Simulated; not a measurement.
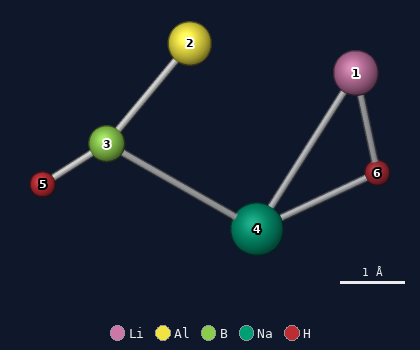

**Figure 1.** The input geometry (ball-and-stick view, seen at a tilt; atoms are numbered from 1 in the order of the input). Sticks mark near contacts. Bond lengths as drawn: Al–B 2.06 Å, B–H 1.20 Å, B–Na 2.90 Å, H–Li 1.70 Å, H–Na 2.11 Å and Li–Na 2.93 Å.

Single-point calculation, with input and output: AlLiNaBH2

- system: AlLiNaBH2
- method: RKS PBE-D4/def2-TZVPP

The geometry comes from this level: PBE0-D4/def2-TZVP.

## Input
```yaml
crystal:
  periodic: [false, false, false]
  atoms:
    - {symbol: Li, position_ang: [-1.684508, -2.727805, 1.397885]}
    - {symbol: Al, position_ang: [0.421302, -0.939704, 1.679665]}
    - {symbol: B, position_ang: [0.786903, 0.332352, 0.107555]}
    - {symbol: Na, position_ang: [-1.469648, -1.091822, -1.026361]}
    - {symbol: H, position_ang: [1.285975, 1.194783, -0.559898]}
    - {symbol: H, position_ang: [-2.532136, -2.640361, -0.070672]}
basis:
  gaussian: {orbitals: def2-TZVPP}
hamiltonian: {xc: pbe, dispersion: d4}
```

Machine: 2 threads of Arm Neoverse V1, 23 GiB of memory available, shared host.

Launch command:
```bash
dft run in.yaml --threads 2 --pin off --events-out ev --progress --plain --max-ram 4352MiB
```

## Log
```
Functional definition: PBE
  name "PBE"
  cite "Perdew, Burke & Ernzerhof, Phys. Rev. Lett. 77, 3865 (1996) doi:10.1103/PhysRevLett.77.3865"
  parent pbe
  parameter kappa = 0.804
  parameter beta = 0.06672455060314922
  exchange = pbe_x(kappa = kappa, mu = beta*pi^2/3)
  correlation = pbe_c(beta = beta)
978 factors; their error is unknown
mean field evaluation 1: about -11908.5635 eV, gradient 3.9e1 eV
mean field evaluation 2: about -11877.4382 eV, gradient 7.2e1 eV
mean field evaluation 4: about -11913.8160 eV, gradient 1.6e1 eV
mean field evaluation 8: about -11915.2596 eV, gradient 8.7e-2 eV
mean field evaluation 16: about -11915.2466 eV, gradient 1.8e-4 eV
mean field evaluation 32: about -11913.4943 eV, gradient 3.7e0 eV
mean field -11915.24657383 eV, -437.8772351440 hartree, gradient 2.5e-5 eV, S^2 0.000000; 4 other end points of the search recorded, 0 dependent functions left out
reference -11915.24663059 eV, -437.8772372301 hartree; 17, 17 occupied and 135, 135 virtual orbitals, 978 factors
Total energy: -11915.37304856 eV, -437.8818830047 hartree
```

## Results in brief

| quantity | value |
| --- | --- |
| outcome | converged |
| total energy | −11915.3730 eV |
| mean-field energy | −11915.2466 eV |
| dispersion energy | −0.1264 eV |
| SCF solution under orbital rotations | stable |
| wall time | 3.6 s (CPU time 7 s) |
| peak memory | 0.17 GiB |
